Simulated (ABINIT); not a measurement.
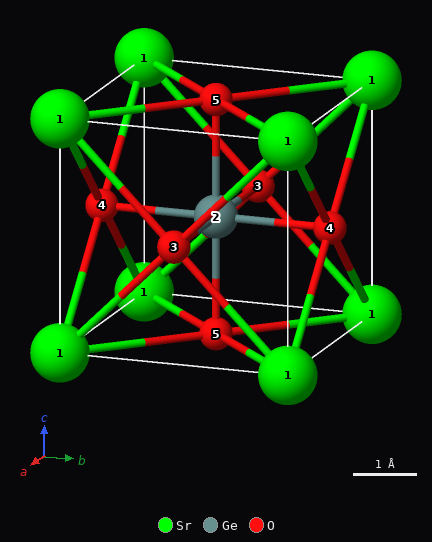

Figure 1. The structure as given in the input (ball-and-stick view of the cell of the calculation, seen slightly off an axis; atoms are numbered from 1 in the order of the input).

**Run report: SrGeO3, positron calculation (part 1 of 2)**

System: SrGeO3 (Pm-3m, 5 atoms in the cell).
Method: Kohn-Sham DFT of a periodic cell, LDA, JTH PAW LDA v2.0, no spin polarisation (ABINIT 10.8.3).

The structure derives from a Materials Project entry.

**Input file**
```
ndtset 2

pp_dirpath "./"
pseudos "Sr.LDA_PW-JTH.xml, Ge.LDA_PW-JTH.xml, O.LDA_PW-JTH.xml"

acell 7.2883146147 7.2883146147 7.2883146147
rprim
     1.0000000000     0.0000000000     0.0000000000
     0.0000000000     1.0000000000     0.0000000000
     0.0000000000     0.0000000000     1.0000000000
ntypat 3
znucl 38 32 8
natom 5
typat 1 2 3 3 3
xred
            0.0            0.0            0.0
            1/2            1/2            1/2
            0.0            1/2            1/2
            1/2            0.0            1/2
            1/2            1/2            0.0

ecut 517.016339 eV
pawecutdg 38.0

ixc 7

nstep 80

iomode 3
prteig 0
prtebands 0
prtwf 0

kptopt1 1
ngkpt1 5 5 5
nshiftk1 1
shiftk1 0.0 0.0 0.0
nband1 26
occopt1 3
tsmear1 0.05 eV
tolvrs1 1.0e-10
prtden1 1

positron2 1
ixcpositron2 11
getden2 1
kptopt2 0
nkpt2 1
kpt2 0.0 0.0 0.0
nband2 1
occopt2 2
occ2 1.0
posocc2 1.0
toldfe2 1.0e-7
nline2 10
nnsclo2 2
optforces2 0
optstress2 0
prtden2 0
```

Run on 1 thread of AMD EPYC 7571, 12 GiB of memory available, shared host.

Launch command:
```bash
abinit run.abi > log 2>&1
```

**What the program printed**
```
.Version 10.8.3 of ABINIT
 DATASET    1 : space group Pm -3 m (#221); Bravais cP (primitive cubic)
================================================================================
 Values of the parameters that define the memory need for DATASET  1.
     intxc =       0    ionmov =       0      iscf =      17    lmnmax =      18
     lnmax =       6     mgfft =      30  mpssoang =       3    mqgrid =    3001
     natom =       5  nloc_mem =       2    nspden =       1   nspinor =       1
    nsppol =       1      nsym =      48    n1xccc =       1    ntypat =       3
    occopt =       3   xclevel =       1
       mpw =        1547          nfft =       27000          nkpt =          10
 PAW method is used; the additional fine FFT grid is defined by:
   mgfftf=        45    nfftf =     91125
================================================================================
================================================================================

 DATASET    2 : space group Pm -3 m (#221); Bravais cP (primitive cubic)
================================================================================
 Values of the parameters that define the memory need for DATASET  2.
     intxc =       0    ionmov =       0      iscf =      17    lmnmax =      18
     lnmax =       6     mgfft =      30  mpssoang =       3    mqgrid =    3001
     natom =       5  nloc_mem =       2    nspden =       1   nspinor =       1
    nsppol =       1      nsym =      48    n1xccc =       1    ntypat =       3
    occopt =       2   xclevel =       1
       mpw =         776          nfft =       27000          nkpt =           1
 PAW method is used; the additional fine FFT grid is defined by:
   mgfftf=        45    nfftf =     91125
================================================================================
================================================================================

--------------------------------------------------------------------------------
------------- Echo of variables that govern the present computation ------------
--------------------------------------------------------------------------------
 -outvars: echo values of preprocessed input variables --------
            acell      7.2883146147E+00  7.2883146147E+00  7.2883146147E+00 Bohr
              amu      8.76200000E+01  7.26100000E+01  1.59994000E+01
             ecut      1.90000000E+01 Hartree
           getden1          0
           getden2          1
              ixc           7
      ixcpositron1          1
      ixcpositron2         11
           jdtset        1    2
           kptopt1          1
           kptopt2          0
         kptrlatt        5    0    0      0    5    0      0    0    5
          kptrlen1     3.64415731E+01
          kptrlen2     3.00000000E+01
            natom           5
            nband1         26
            nband2          1
           ndtset           2
            ngfft          30      30      30
          ngfftdg          45      45      45
             nkpt1         10
             nkpt2          1
            nline1          4
            nline2         10
           nnsclo1          0
           nnsclo2          2
            nstep          80
             nsym          48
           ntypat           3
           occopt1          3
           occopt2          2
        optforces1          2
        optforces2          0
        optstress1          1
        optstress2          0
        pawecutdg      3.80000000E+01 Hartree
         positron1          0
         positron2          1
           prtden1          1
           prtden2          0
        prtebands           0
           prteig           0
            prtwf           0
           shiftk1     0.00000000E+00  0.00000000E+00  0.00000000E+00
           shiftk2     5.00000000E-01  5.00000000E-01  5.00000000E-01
          spgroup         221
           toldfe1     0.00000000E+00 Hartree
           toldfe2     1.00000000E-07 Hartree
           tolvrs1     1.00000000E-10
           tolvrs2     0.00000000E+00
           tsmear1     1.83746611E-03 Hartree
           tsmear2     1.00000000E-02 Hartree
            typat      1  2  3  3  3
           useylm           1
           xangst      0.0000000000E+00  0.0000000000E+00  0.0000000000E+00
                       1.9284049987E+00  1.9284049987E+00  1.9284049987E+00
                       0.0000000000E+00  1.9284049987E+00  1.9284049987E+00
                       1.9284049987E+00  0.0000000000E+00  1.9284049987E+00
                       1.9284049987E+00  1.9284049987E+00  0.0000000000E+00
            xcart      0.0000000000E+00  0.0000000000E+00  0.0000000000E+00
                       3.6441573073E+00  3.6441573073E+00  3.6441573073E+00
                       0.0000000000E+00  3.6441573073E+00  3.6441573073E+00
                       3.6441573073E+00  0.0000000000E+00  3.6441573073E+00
                       3.6441573073E+00  3.6441573073E+00  0.0000000000E+00
             xred      0.0000000000E+00  0.0000000000E+00  0.0000000000E+00
                       5.0000000000E-01  5.0000000000E-01  5.0000000000E-01
                       0.0000000000E+00  5.0000000000E-01  5.0000000000E-01
                       5.0000000000E-01  0.0000000000E+00  5.0000000000E-01
                       5.0000000000E-01  5.0000000000E-01  0.0000000000E+00
            znucl       38.00000   32.00000    8.00000

================================================================================

 chkinp: Checking input parameters for consistency, jdtset=   1.

 chkinp: Checking input parameters for consistency, jdtset=   2.

================================================================================
== DATASET  1 ==================================================================

--- !DatasetInfo
iteration_state: {dtset: 1, }
dimensions: {natom: 5, nkpt: 10, mband: 26, nsppol: 1, nspinor: 1, nspden: 1, mpw: 1547, }
cutoff_energies: {ecut:  19.0, pawecutdg:  38.0, }
electrons: {nelect:   4.20000000E+01, charge:   0.00000000E+00, occopt:   3.00000000E+00, tsmear:   1.83746611E-03, }
meta: {optdriver: 0, ionmov: 0, optcell: 0, iscf: 17, paral_kgb: 0, }
...

 Exchange-correlation functional for the present dataset will be:
  LDA: Perdew-Wang 92 LSD fit to Ceperley-Alder data - ixc=7
  J.P.Perdew and Y.Wang, PRB 45, 13244 (1992)

 Real(R)+Recip(G) space primitive vectors, cartesian coordinates (Bohr,Bohr^-1):
 R(1)=  7.2883146  0.0000000  0.0000000  G(1)=  0.1372059  0.0000000  0.0000000
 R(2)=  0.0000000  7.2883146  0.0000000  G(2)=  0.0000000  0.1372059  0.0000000
 R(3)=  0.0000000  0.0000000  7.2883146  G(3)=  0.0000000  0.0000000  0.1372059
 Unit cell volume ucvol=  3.8715185E+02 bohr^3
 Angles (23,13,12)=  9.00000000E+01  9.00000000E+01  9.00000000E+01 degrees

 Coarse grid specifications (used for wave-functions):

 getcut: wavevector=  0.0000  0.0000  0.0000  ngfft=  30  30  30
         ecut(hartree)=     19.000   => boxcut(ratio)=   2.09774

 Fine grid specifications (used for densities):

 getcut: wavevector=  0.0000  0.0000  0.0000  ngfft=  45  45  45
         ecut(hartree)=     38.000   => boxcut(ratio)=   2.17555

--- Pseudopotential description ------------------------------------------------
- pspini: atom type   1  psp file is ./Sr.LDA_PW-JTH.xml
 Pseudopotential format is: paw10
 basis_size (lnmax)=  6 (lmn_size= 18), orbitals=   0   0   1   1   2   2
 Spheres core radius: rc_sph= 2.20669967
 Shapefunction is SIN type: shapef(r)=[sin(pi*r/rshp)/(pi*r/rshp)]**2
 Radius for shape functions =  1.70850426
 Compensation charge density is not taken into account in XC energy/potential

- pspini: atom type   2  psp file is ./Ge.LDA_PW-JTH.xml
 Pseudopotential format is: paw10
 basis_size (lnmax)=  6 (lmn_size= 18), orbitals=   0   0   1   1   2   2
 Spheres core radius: rc_sph= 2.30476891
 Shapefunction is SIN type: shapef(r)=[sin(pi*r/rshp)/(pi*r/rshp)]**2
 Radius for shape functions =  1.99988291
 Compensation charge density is not taken into account in XC energy/potential

- pspini: atom type   3  psp file is ./O.LDA_PW-JTH.xml
 Pseudopotential format is: paw10
 basis_size (lnmax)=  4 (lmn_size=  8), orbitals=   0   0   1   1
 Spheres core radius: rc_sph= 1.41465230
 Shapefunction is SIN type: shapef(r)=[sin(pi*r/rshp)/(pi*r/rshp)]**2
 Radius for shape functions =  1.20231231
 Compensation charge density is not taken into account in XC energy/potential

   2.37487562E+03                                ecore*ucvol(ha*bohr**3)
--------------------------------------------------------------------------------

================================================================================

--- !BeginCycle
iteration_state: {dtset: 1, }
solver: {iscf: 17, nstep: 80, nline: 4, wfoptalg: 10, }
tolerances: {tolvrs: 1.00E-10, }
...

     iter   Etot(hartree)      deltaE(h)  residm     nres2
 ETOT  1  -175.50293018556    -1.755E+02 1.427E+00 4.167E+01
 ETOT  2  -175.65211317514    -1.492E-01 4.277E-02 1.694E+01
 ETOT  3  -175.62512601602     2.699E-02 1.193E-02 1.163E+00
 ETOT  4  -175.62270103116     2.425E-03 6.399E-03 4.343E-02
 ETOT  5  -175.62266931086     3.172E-05 3.713E-03 6.281E-03
 ETOT  6  -175.62280829454    -1.390E-04 2.416E-03 8.068E-03
 ETOT  7  -175.62285026442    -4.197E-05 1.263E-03 3.190E-03
 ETOT  8  -175.62283657788     1.369E-05 6.387E-04 1.487E-04
 ETOT  9  -175.62284233398    -5.756E-06 5.581E-04 1.027E-04
 ETOT 10  -175.62284224638     8.760E-08 3.404E-04 4.224E-05
 ETOT 11  -175.62284217824     6.814E-08 3.082E-04 1.791E-05
 ETOT 12  -175.62284214875     2.949E-08 1.724E-04 5.709E-06
 ETOT 13  -175.62284213605     1.270E-08 1.552E-04 1.010E-07
 ETOT 14  -175.62284213649    -4.443E-10 8.372E-05 5.075E-08
 ETOT 15  -175.62284213638     1.107E-10 1.256E-04 3.582E-08
 ETOT 16  -175.62284213632     6.412E-11 7.690E-05 2.209E-10
 ETOT 17  -175.62284213632    -1.421E-12 1.159E-04 1.910E-10
 ETOT 18  -175.62284213632    -7.674E-13 6.885E-05 1.982E-11

 At SCF step   18       nres2   =  1.98E-11 < tolvrs=  1.00E-10 =>converged.

 Cartesian components of stress tensor (hartree/bohr^3)
  sigma(1 1)=  4.17329392E-04  sigma(3 2)=  0.00000000E+00
  sigma(2 2)=  4.17329392E-04  sigma(3 1)=  0.00000000E+00
  sigma(3 3)=  4.17329392E-04  sigma(2 1)=  0.00000000E+00

--- !ResultsGS
iteration_state: {dtset: 1, }
comment   : Summary of ground state results
lattice_vectors:
- [  7.2883146,   0.0000000,   0.0000000, ]
- [  0.0000000,   7.2883146,   0.0000000, ]
- [  0.0000000,   0.0000000,   7.2883146, ]
lattice_lengths: [   7.28831,    7.28831,    7.28831, ]
lattice_angles: [ 90.000,  90.000,  90.000, ] # degrees, (23, 13, 12)
lattice_volume:   3.8715185E+02
convergence: {deltae: -7.674E-13, res2:  1.982E-11, residm:  6.885E-05, diffor: null, }
etotal    :  -1.75622842E+02
entropy   :   0.00000000E+00
fermie    :   2.44160402E-01
cartesian_stress_tensor: # hartree/bohr^3
- [  4.17329392E-04,   0.00000000E+00,   0.00000000E+00, ]
- [  0.00000000E+00,   4.17329392E-04,   0.00000000E+00, ]
- [  0.00000000E+00,   0.00000000E+00,   4.17329392E-04, ]
pressure_GPa:  -1.2278E+01
xred      :
- [  0.0000E+00,   0.0000E+00,   0.0000E+00, Sr]
- [  5.0000E-01,   5.0000E-01,   5.0000E-01, Ge]
- [  0.0000E+00,   5.0000E-01,   5.0000E-01,  O]
- [  5.0000E-01,   0.0000E+00,   5.0000E-01,  O]
- [  5.0000E-01,   5.0000E-01,   0.0000E+00,  O]
cartesian_forces: # hartree/bohr
- [ -0.00000000E+00,  -0.00000000E+00,  -0.00000000E+00, ]
- [ -0.00000000E+00,  -0.00000000E+00,  -0.00000000E+00, ]
- [ -0.00000000E+00,  -0.00000000E+00,  -0.00000000E+00, ]
- [ -0.00000000E+00,  -0.00000000E+00,  -0.00000000E+00, ]
- [ -0.00000000E+00,  -0.00000000E+00,  -0.00000000E+00, ]
force_length_stats: {min:   0.00000000E+00, max:   0.00000000E+00, mean:   0.00000000E+00, }
...

 Integrated electronic density in atomic spheres:
 ------------------------------------------------
 Atom  Sphere_radius  Integrated_density
    1        2.20670          7.30379976
    2        2.30477         12.51099570
    3        1.41465          4.52879105
    4        1.41465          4.52879105
    5        1.41465          4.52879105

================================================================================

 ----iterations are completed or convergence reached----

 Mean square residual over all n,k,spin=   39.000E-08; max=  68.847E-06
 reduced coordinates (array xred) for    5 atoms
       0.000000000000      0.000000000000      0.000000000000
       0.500000000000      0.500000000000      0.500000000000
       0.000000000000      0.500000000000      0.500000000000
       0.500000000000      0.000000000000      0.500000000000
       0.500000000000      0.500000000000      0.000000000000
 rms dE/dt=  0.0000E+00; max dE/dt=  0.0000E+00; dE/dt below (all hartree)
    1       0.000000000000      0.000000000000      0.000000000000
    2       0.000000000000      0.000000000000      0.000000000000
    3       0.000000000000      0.000000000000      0.000000000000
    4       0.000000000000      0.000000000000      0.000000000000
    5       0.000000000000      0.000000000000      0.000000000000
```
